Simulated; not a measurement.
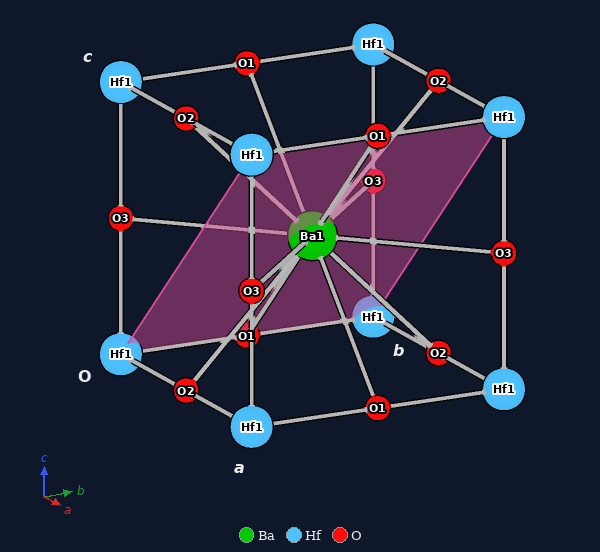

For BaHfO₃, the geometry relaxed with the program, DFT PBE+D3(BJ), scalar-relativistic, plane waves, PAW: the shaded plane is a symmetry element of the crystal. Symmetry computed with spglib at a tolerance of 0.002 Å; standard conventional cell.

a = 4.183 Å, b = 4.183 Å, c = 4.183 Å, α = 90.00°, β = 90.00°, γ = 90.00°.

```
atom       x       y       z
 Ba1  0.5000  0.5000  0.5000
 Hf1  0.0000  0.0000  0.0000
  O1  0.0000  0.5000  0.0000
  O2  0.5000  0.0000  0.0000
  O3  0.0000  0.0000  0.5000
```

Question: Is it a mirror or a glide plane, and what is the operation?

Answer: It is a mirror plane, parallel to (1 0 −1), through (1/2, 1/2, 1/2): x, y, z → z, y, x.

Question: Onto which atom does it carry each atom (up to whole multiples of a, b and c)?

Answer: Ba1 → Ba1, Hf1 → Hf1, O1 → O1, O2 → O3, O3 → O2.

Question: What is the crystal's space group?

Answer: Pm-3m (No. 221).

Time and hardware: the PBE+D3(BJ) cell relaxation behind this (5 atoms in its input) took 85 s (wall time) on one thread of Arm Neoverse V1, with a peak memory of 0.38 GiB. The host was shared, so the time is rough. The program was a development build.
